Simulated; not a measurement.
**Single-point calculation, with input and output: Ta₂₃SbN₃₀ (charge +1) (part 1 of 2)**

System: Ta₂₃SbN₃₀ (defect cell, 54 atoms in the cell, total charge +1).
Method: DFT PBE, scalar-relativistic, plane waves, PAW, spin-polarised.

The structure derives from a Materials Project entry.

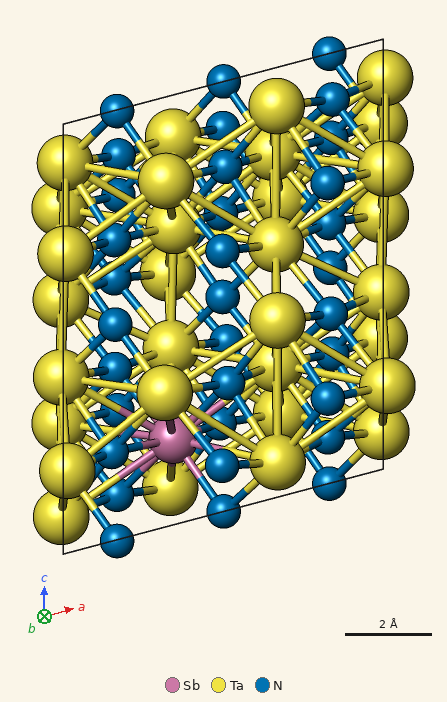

**Figure 1.** The input geometry (ball-and-stick view of the cell of the calculation, along the b axis). An atom can appear more than once, as a periodic image.

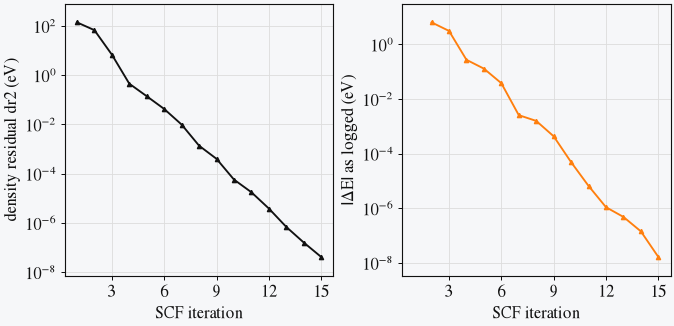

**Figure 2.** Convergence of the self-consistent field: density residual dr2 and size of the energy change against the SCF iteration. The residual falls at every step.

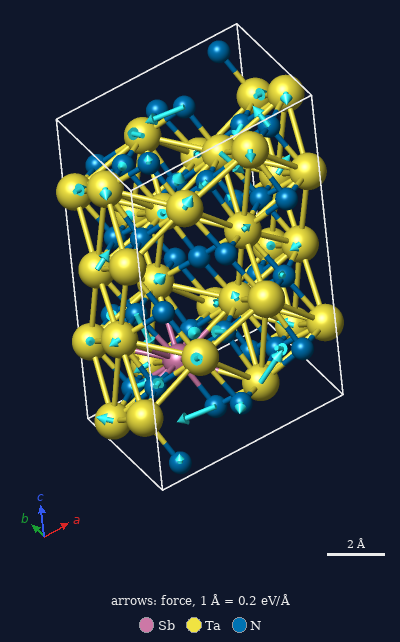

**Figure 3.** Forces on the atoms as teal arrows (ball-and-stick view of the cell of the calculation, seen slightly off an axis); the smallest are left out. The largest act on N25 (0.32 eV/Å); N47 (0.31 eV/Å); Ta7 (0.30 eV/Å); N49 (0.30 eV/Å), among others. Atoms are counted from 1 in the order of the input and aren't labelled in the picture. 

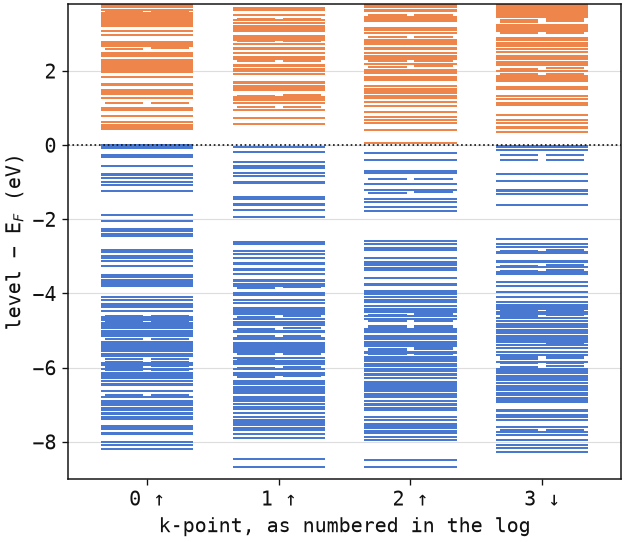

**Figure 4.** Kohn–Sham levels near the Fermi level (dotted) at the few k-points that the log prints; levels within 0.02 eV of each other stand side by side. The system is metallic on the full mesh.

The input that produced these results follows, with the program's output.

## Input file
```yaml
crystal:
  lattice:
    - [3.43627, -3.43627, -6.412429]
    - [-3.436271, 3.436271, -6.412429]
    - [6.872541, 6.872541, -4.274953]
  atoms:
    - { symbol: Sb, position: [0.3441155214, 0.5242791981, 0.1997055513], spin: 0.2 }
    - { symbol: Ta, position: [0.3462536189, 0.5238699567, 0.6949729572] }
    - { symbol: Ta, position: [0.6813480125, 0.8601164559, 0.1927623943] }
    - { symbol: Ta, position: [0.6793784439, 0.8583547132, 0.6941521189] }
    - { symbol: Ta, position: [0.0133538145, 0.1905888644, 0.1911346631] }
    - { symbol: Ta, position: [0.0076335296, 0.1925501876, 0.6972377738] }
    - { symbol: Ta, position: [0.6704204062, 0.2712295676, 0.0814449207] }
    - { symbol: Ta, position: [0.6644394428, 0.2803908381, 0.5891370638] }
    - { symbol: Ta, position: [0.9940741313, 0.6083334331, 0.0880624131] }
    - { symbol: Ta, position: [0.9930536801, 0.6089280562, 0.5930719754] }
    - { symbol: Ta, position: [0.3344541705, 0.9507997644, 0.0882741614] }
    - { symbol: Ta, position: [0.3273292185, 0.9444531992, 0.5886904969] }
    - { symbol: Ta, position: [0.6700395868, 0.0558686049, 0.410961766] }
    - { symbol: Ta, position: [0.6673478138, 0.0551791434, 0.9102400466] }
    - { symbol: Ta, position: [-0.0059081288, 0.3866395446, 0.4126646708] }
    - { symbol: Ta, position: [0.0060387582, 0.3968078362, 0.908943617] }
    - { symbol: Ta, position: [0.3371020003, 0.7319848805, 0.4134112348] }
    - { symbol: Ta, position: [0.343942059, 0.7162560152, 0.9029804024] }
    - { symbol: Ta, position: [0.9893818933, 0.8074868966, 0.3063974483] }
    - { symbol: Ta, position: [0.9890965729, 0.807841983, 0.8065328083] }
    - { symbol: Ta, position: [0.3174648617, 0.1291981571, 0.3122116261] }
    - { symbol: Ta, position: [0.3215519235, 0.1414801599, 0.8043313634] }
    - { symbol: Ta, position: [0.663847846, 0.4747465057, 0.3108551383] }
    - { symbol: Ta, position: [0.6559933353, 0.4717318883, 0.8041873053] }
    - { symbol: "N", position: [0.5018197082, 0.4990505362, 0.0003223292], spin: 0.2 }
    - { symbol: "N", position: [0.4985382071, 0.5026117319, 0.4995959631] }
    - { symbol: "N", position: [0.8319392795, 0.8334812161, -0.0004761228] }
    - { symbol: "N", position: [0.8346980287, 0.8319415014, 0.5007223675] }
    - { symbol: "N", position: [0.1686474762, 0.1700259625, -0.0027945928] }
    - { symbol: "N", position: [0.1630502422, 0.1689082478, 0.5016882776] }
    - { symbol: "N", position: [0.1684354483, 0.7634885742, 0.1050209804], spin: 0.2 }
    - { symbol: "N", position: [0.160246424, 0.7632784778, 0.6100774023] }
    - { symbol: "N", position: [0.4968022871, 0.1021699379, 0.1073870091] }
    - { symbol: "N", position: [0.4981513362, 0.0974391202, 0.6066610394] }
    - { symbol: "N", position: [0.8273428189, 0.4289412441, 0.1083144607] }
    - { symbol: "N", position: [0.8309247838, 0.4348615316, 0.6058043437] }
    - { symbol: "N", position: [0.5153605441, 0.2867603507, 0.2960527587], spin: 0.2 }
    - { symbol: "N", position: [0.5071429008, 0.2906245201, 0.8005451057] }
    - { symbol: "N", position: [0.8408281667, 0.6308671931, 0.3001268588] }
    - { symbol: "N", position: [0.8382048216, 0.6275611413, 0.8025526425] }
    - { symbol: "N", position: [0.169808464, 0.9587333964, 0.3012088563] }
    - { symbol: "N", position: [0.1729928433, 0.9602013106, 0.800550385] }
    - { symbol: "N", position: [0.8274810562, 0.041282895, 0.1982915977] }
    - { symbol: "N", position: [0.8264445584, 0.0392304519, 0.6996954221] }
    - { symbol: "N", position: [0.1516946844, 0.3716525141, 0.207688457], spin: 0.2 }
    - { symbol: "N", position: [0.1595453204, 0.3737666533, 0.6990911258] }
    - { symbol: "N", position: [0.4889455778, 0.7127986415, 0.2077532322], spin: 0.2 }
    - { symbol: "N", position: [0.4933851241, 0.7110846257, 0.6954946622] }
    - { symbol: "N", position: [0.1621551878, 0.5734797703, 0.3983762696], spin: 0.2 }
    - { symbol: "N", position: [0.1732985537, 0.5681221049, 0.8932372315] }
    - { symbol: "N", position: [0.5111501658, 0.9002573328, 0.3937486038] }
    - { symbol: "N", position: [0.4993472834, 0.9008161537, 0.8923116573] }
    - { symbol: "N", position: [0.8366285289, 0.2276158668, 0.3936287969] }
    - { symbol: "N", position: [0.8420623901, 0.2327012748, 0.891032229] }
magnetization:
  spin_polarized: true
total_charge: 1
basis:
  ecutwfc: 420
  fft_grid_basis: typed
kpoints:
  mp_grid: { grid: [2, 2, 1] }
hamiltonian:
  xc: pbe
  pseudopotentials: { kind: paw }
scf:
  occupations: { method: gaussian, width: 0.05 }
output:
  forces: true
  stress: false
  eigenvalues: true
  bader: true
  write_density: true
  volumetric_format: npy
  populations: true
```

Launched with:
```bash
dft run input.yaml --threads 8 --pin off --max-ram 16384MiB --backend cpu --events-out ev --progress --plain --runs-dir out
```

## What the program printed
```
Engine: dft, aarch64-unknown-linux-gnu
Pseudopotentials: kind: paw
Pseudopotential: Sb, paw, valence charge 15, recommended cutoff 420 eV (normal), Sb.paw
Pseudopotential: Ta, paw, valence charge 13, recommended cutoff 420 eV (normal), Ta.paw
Pseudopotential: N, paw, valence charge 5, recommended cutoff 420 eV (normal), N.paw
Functional definition: PBE
  parameter kappa = 0.804
  parameter beta = 0.06672455060314922
  exchange = pbe_x(kappa = kappa, mu = beta*pi^2/3)
  correlation = pbe_c(beta = beta)
Crystal: 54 atoms, lattice volume = 605.741 Å³
Basis set: ecut = 420 eV, 11849 PW (Γ), exchange–correlation on 108×108×144 points (8 copies of the dense FFT grid, shifted against one another)
Bands: 287, of which v1, the nominal top of the filled ones, is band 232 counted from 1 (231 counted from 0)
Symmetry: 1 space group operations
Space group: P1 (ITA 1), of the structure as read, at distance tolerance 8.5e-5 Å
Magnetic group: BNS 1.1 (UNI 1), of the structure as read, at distance tolerance 8.5e-5 Å
k-points: 4
Non-local potential: Sb, projectors of the file, l = 0: 2, l = 1: 2, l = 2: 2, l = 3: 2
Non-local potential: Ta, projectors of the file, l = 0: 3, l = 1: 2, l = 2: 2, l = 3: 1
Non-local potential: N, projectors of the file, l = 0: 2, l = 1: 2, l = 2: 1
PAW form: soft (Blöchl's): semilocal exchange-correlation on the pseudo side does not see the compensation charge
PAW one-centre angular grid: Sb, 590 points (default); XC on 64 Gauss nodes
PAW one-centre angular grid: Ta, 590 points (default); XC on 64 Gauss nodes
PAW one-centre angular grid: N, 110 points (default); XC on 64 Gauss nodes
Initial density: superposition of atomic densities (chi_scale 0.1, normalization cell, long waves kept (reshape's long-wave potential 0.41 eV rms))
Starting moments: Σ|m| = 1.4 μB on 7 of 54 sites
Initial wavefunctions: pseudopotential atomic-orbital guess
Functional: x = pbe(κ = 0.804, μ = 0.2195149727645171), c = pbe(β = 0.06672455060314922)
SCF iter   1: F=—  HF=-246518.840161 eV  |F-HF|=—  |Δ(HF+E_count)|=         —  Δρ=4.26e-2 (↑4.26e-2 ↓4.05e-2)  dr2=1.40e2  dr2_m=1.04e-1  M=0.054 μB ∫|m|=0.229 μB  β_m=0.30  ethr=3.10e-3  ⟨swp⟩=6.0  Hψ=8505  notcnv=0  defer=158
Mixer restart at iter 1: flushing history
preconditioner: auto → Kerker (q_TF=auto, 2.609 Å⁻¹)  [metal: Δε(μ)=0.040 eV  Ē_g=10.497 eV  σ=0.050 eV  W_gap=0.43  n_scr=190 (ndim 8)  ℏωp=25.2 eV  f_vac=0.000  D(μ)=9.24/eV (n_scr^D=42)]
spin=Collinear: Kerker preconditioning applied to the charge; magnetization (m = ρ↑ − ρ↓) channel mixes plain (no charge-response kernel on spin).
SCF iter   2: F=—  HF=-246512.401020 eV  |F-HF|=—  |Δ(HF+E_count)|=    6.44e0  Δρ=2.67e-2 (↑2.67e-2 ↓2.58e-2)  dr2=6.75e1  dr2_m=5.75e-2  M=0.031 μB ∫|m|=0.168 μB  β_m=0.52  ethr=3.10e-3  ⟨swp⟩=2.0  Hψ=3510  notcnv=0  defer=400
SCF iter   3: F=—  HF=-246515.533412 eV  |F-HF|=—  |Δ(HF+E_count)|=    3.13e0  Δρ=1.06e-2 (↑1.02e-2 ↓1.06e-2)  dr2=6.86e0  dr2_m=3.56e-3  M=0.009 μB ∫|m|=0.056 μB  β_m=0.67  ethr=3.10e-3  ⟨swp⟩=3.0  Hψ=3494  notcnv=0  defer=400
SCF iter   4: F=—  HF=-246515.807873 eV  |F-HF|=—  |Δ(HF+E_count)|=   2.74e-1  Δρ=3.35e-3 (↑3.34e-3 ↓3.35e-3)  dr2=4.52e-1  dr2_m=8.51e-5  M=-0.003 μB ∫|m|=0.021 μB  β_m=0.75  ethr=1.48e-3  ⟨swp⟩=2.8  Hψ=3566  notcnv=0  defer=398
SCF iter   5: F=—  HF=-246515.937442 eV  |F-HF|=—  |Δ(HF+E_count)|=   1.30e-1  Δρ=1.57e-3 (↑1.55e-3 ↓1.57e-3)  dr2=1.40e-1  dr2_m=1.77e-5  M=-0.003 μB ∫|m|=0.004 μB  β_m=0.87  ethr=9.77e-5  ⟨swp⟩=2.0  Hψ=3156  notcnv=0  defer=398
SCF iter   6: F=—  HF=-246515.975455 eV  |F-HF|=—  |Δ(HF+E_count)|=   3.80e-2  Δρ=9.12e-4 (↑9.10e-4 ↓9.12e-4)  dr2=4.25e-2  dr2_m=2.98e-6  M=-0.002 μB ∫|m|=0.003 μB  β_m=0.91  ethr=3.01e-5  ⟨swp⟩=2.0  Hψ=3220  notcnv=0  defer=398
SCF iter   7: F=—  HF=-246515.978027 eV  |F-HF|=—  |Δ(HF+E_count)|=   2.57e-3  Δρ=5.18e-4 (↑5.18e-4 ↓5.15e-4)  dr2=9.87e-3  dr2_m=7.98e-7  M=-0.001 μB ∫|m|=0.002 μB  β_m=0.91  ethr=9.17e-6  ⟨swp⟩=2.0  Hψ=3373  notcnv=0  defer=398
SCF iter   8: F=—  HF=-246515.979607 eV  |F-HF|=—  |Δ(HF+E_count)|=   1.58e-3  Δρ=1.75e-4 (↑1.75e-4 ↓1.75e-4)  dr2=1.37e-3  dr2_m=3.60e-8  M=-0.000 μB ∫|m|=0.001 μB  β_m=0.92  ethr=2.13e-6  ⟨swp⟩=2.0  Hψ=3414  notcnv=0  defer=398
SCF iter   9: F=—  HF=-246515.980039 eV  |F-HF|=—  |Δ(HF+E_count)|=   4.32e-4  Δρ=6.82e-5 (↑6.78e-5 ↓6.82e-5)  dr2=4.01e-4  dr2_m=7.04e-9  M=-0.000 μB ∫|m|=0.000 μB  β_m=0.96  ethr=2.97e-7  ⟨swp⟩=2.0  Hψ=3374  notcnv=0  defer=398
SCF iter  10: F=—  HF=-246515.980088 eV  |F-HF|=—  |Δ(HF+E_count)|=   4.87e-5  Δρ=3.91e-5 (↑3.88e-5 ↓3.91e-5)  dr2=5.76e-5  dr2_m=3.93e-9  M=-0.000 μB ∫|m|=0.000 μB  β_m=0.96  ethr=8.66e-8  ⟨swp⟩=2.0  Hψ=3120  notcnv=0  defer=398
SCF iter  11: F=—  HF=-246515.980094 eV  |F-HF|=—  |Δ(HF+E_count)|=   6.57e-6  Δρ=2.33e-5 (↑2.33e-5 ↓2.33e-5)  dr2=1.76e-5  dr2_m=2.09e-10  M=0.000 μB ∫|m|=0.000 μB  β_m=0.88  ethr=1.25e-8  ⟨swp⟩=2.0  Hψ=3375  notcnv=0  defer=398
SCF iter  12: F=—  HF=-246515.980093 eV  |F-HF|=—  |Δ(HF+E_count)|=   1.09e-6  Δρ=7.52e-6 (↑7.52e-6 ↓7.51e-6)  dr2=3.85e-6  dr2_m=8.76e-11  M=0.000 μB ∫|m|=0.000 μB  β_m=0.94  ethr=3.81e-9  ⟨swp⟩=2.0  Hψ=3364  notcnv=0  defer=398
SCF iter  13: F=—  HF=-246515.980094 eV  |F-HF|=—  |Δ(HF+E_count)|=   4.80e-7  Δρ=2.99e-6 (↑2.99e-6 ↓2.98e-6)  dr2=6.87e-7  dr2_m=1.46e-12  M=0.000 μB ∫|m|=0.000 μB  β_m=0.97  ethr=8.31e-10  ⟨swp⟩=2.0  Hψ=3186  notcnv=0  defer=398
SCF iter  14: F=—  HF=-246515.980094 eV  |F-HF|=—  |Δ(HF+E_count)|=   1.42e-7  Δρ=1.61e-6 (↑1.61e-6 ↓1.61e-6)  dr2=1.60e-7  dr2_m=2.36e-12  M=0.000 μB ∫|m|=0.000 μB  β_m=0.98  ethr=1.48e-10  ⟨swp⟩=2.0  Hψ=3218  notcnv=0  defer=398
SCF iter  15: F=-246515.980094 eV  HF=-246515.980094 eV  |F-HF|=2.31e-8  |Δ(HF+E_count)|=   1.64e-8  Δρ=1.07e-6 (↑1.06e-6 ↓1.07e-6)  dr2=4.14e-8  dr2_m=1.47e-13  M=0.000 μB ∫|m|=0.000 μB  ethr=2.16e-11  ⟨swp⟩=16.6  Hψ=11954  notcnv=0
SCF 1 converged in 15 iterations: F = -246515.980094 eV  dr2 = 4.14e-8
  greatest PAW one-centre occupation: 0.999 electrons in one spin orbital (limit 2), on the Ta atom at site 7 (counted from 0), in its partial waves of l = 0
WARN: the starting moments were not kept: the SCF closed with an absolute magnetisation of 1.6e-6 μB, where they sum to 1.4 μB in size (7 sites). That is at most 0.1 of that sum. Measured as dr2_m measures the in/out step, that magnetisation stands 4.9e-14 eV from none, at or under the dr2_threshold of 1.0e-7 eV: it is no larger than a step whose dr2_m would equal this threshold. The system may hold no moment; this SCF shows only that its start led to no more than that. To try another start: raise the starting moments (crystal.atoms[].spin, magnetization.per_species, magnetization.initial_magnetization, or on a non-collinear deck that types none of these the spinor_matrix: blocks that start its atoms; where the total moment is fixed, keep their sum and leave initial_magnetization as it is; typed ones take the place of any that the run laid by itself, positive ones on a crystal's lanthanoids without a Hubbard term where scf.initial_density.shell_occupations: [] is typed) or, if the notice of its spin-set hold's release reads "site moments contracting" or "site moments show no strong build", lengthen the hold (scf.mixing.spin_hold: { on: { confirm: 4 } }). Each may lead to a state that holds a moment. A second SCF, from the converged charge density, with the starting moments and any scf.initial_density.shell_occupations laid on it anew, would have followed, and was not run: the deck does not ask for one (magnetization.retry_lost_moments is false, the default). To let it run, set magnetization.retry_lost_moments: true and run the deck again, where that key's refused combinations let it; where memory then withholds it, that run's warning says so.
SCF converged after 15 iterations
Magnetization: 0.0000 μB (231.5000 up, 231.5000 down)
Absolute magnetization: 0.0000 μB (∫|ρ↑−ρ↓|, with the PAW one-centre terms)
Spin contamination: 0.0000 ħ² per cell (⟨S²⟩ above its minimum at these occupations)
Per-site moments (μB) at R_I (Å): [(8.616963804467333e-9, 0.8794648221086845), (-4.914724442547789e-9, 0.857082246282717), (1.7635820217589333e-9, 0.8524001963720406), (3.016659380212176e-9, 0.8568014900658582), (1.6734164232793793e-8, 0.8538046940776425), (-1.570723633804838e-9, 0.8622638415291423), (5.3081107976535935e-8, 0.8587515692426029), (-6.875132663184352e-9, 0.8568999120588227), (2.3714157805656956e-8, 0.8537116268575858), (1.8376410849786916e-8, 0.8494671995188254), (1.860914147331213e-8, 0.8540532806491188), (-3.767154660850926e-9, 0.8537777817526007), (3.224935570784085e-9, 0.8580670487514904), (-1.2453469038652178e-8, 0.8531095306984434), (2.2089157151799356e-8, 0.8538355435759073), (-6.527616074252874e-9, 0.8571485599126544), (1.511006941426566e-8, 0.8566780355059608), (3.3665006608833187e-8, 0.8472653421162984), (1.5874464181896553e-8, 0.8578631244649323), (1.7739363931597454e-9, 0.8561538104304184), (2.105351844959773e-8, 0.8540716637191414), (-1.4286666884854496e-9, 0.8546172945460639), (2.043562106148068e-8, 0.8505806599089835), (3.341928699462918e-8, 0.8664893743620324), (-6.058325137512019e-8, 0.8472653421162984), (-1.130904749028176e-8, 0.8505806599089835), (-4.9143797275726434e-9, 0.8524001963720406), (-6.631952126427676e-9, 0.8494671995188254), (-7.1862486731496045e-9, 0.8538046940776425), (-3.6157327598026882e-9, 0.8537777817526007), (-7.002910261718793e-8, 0.9048974982596124), (3.1095675995448866e-9, 0.8835208700216994), (-8.322168047322831e-9, 0.8669889997338942), (-4.4998432434781784e-10, 0.8918372385881689), (-1.0418492934657178e-8, 0.8839307491929492), (2.4785695775307416e-9, 0.8686584979987011), (-5.615610082239782e-8, 0.8997954805668709), (2.012206294635467e-9, 0.8816985508413424), (-3.443150417161874e-10, 0.8642603651918922), (8.322438641196613e-9, 0.885119225344427), (-6.047227294965192e-9, 0.8632144857411499), (6.3464073459308986e-9, 0.8814863291436247), (4.808105626748909e-9, 0.8775074461110804), (5.508007189623704e-10, 0.880117892840433), (-5.24985498919109e-8, 0.8807464889493448), (-5.0677633446675935e-9, 0.8864146511046355), (-4.9182546341509694e-8, 0.8788954169602659), (1.209294107027157e-8, 0.8825931957363868), (-4.4372379239897486e-8, 0.8817754307819694), (-3.2785706101938843e-9, 0.8624554718832521), (8.20951135620503e-9, 0.8650304851068656), (1.3894587638517755e-10, 0.8834118186590952), (-2.9725720298086495e-9, 0.8672274443373501), (1.1653091332397163e-8, 0.8720922087660912)]
Free energy (F): -246515.980094 eV
Harris-Foulkes:  -246515.980094 eV  (|F-HF|=2.31e-8)
Internal energy: -246515.958828 eV  (E = F + TS)
E sigma→0 (E₀):  -246515.969461 eV
Entropy (-TS):   -0.021266 eV (-0.394 meV/atom)
Fermi energy:    17.763275 eV
--- Per-component energies (eV) ---
  E_band       = -2089.444084
  E_kinetic    = 12579.358758
  E_local      = -20145.684598  (includes V_loc(G=0)·N_el)
  E_nonlocal   = 2061.606586
  E_hartree    = 7099.149133
  E_xc         = -6982.760469
  E_vxc        = -7104.905521  (∫ρ·V_xc dr)
  E_paw        = -201522.540086  (= ΣΔE_a)
  E_vpaw       = -3678.129758  (= ΣTr[D̂ρ^β])
  E_aug_tail   = 0.006562  (compensation charges beyond the density's cutoff)
  E_ewald      = -39605.094714
  E_smearing   = -0.021266  (= −TS)
  E_closure    = 0.000000  (closes the sum)
  E_deformation_potential = 24.872728  (in the stress; not in F)
  Σ components = -246515.980094   (vs F -246515.980094, Δ=0.00e0)
```

The run behind this (54 atoms in its input) needed 2.4 min on 8 threads of Arm Neoverse V1, with a peak memory of 5.2 GiB. The host was shared, and the program was a development build.
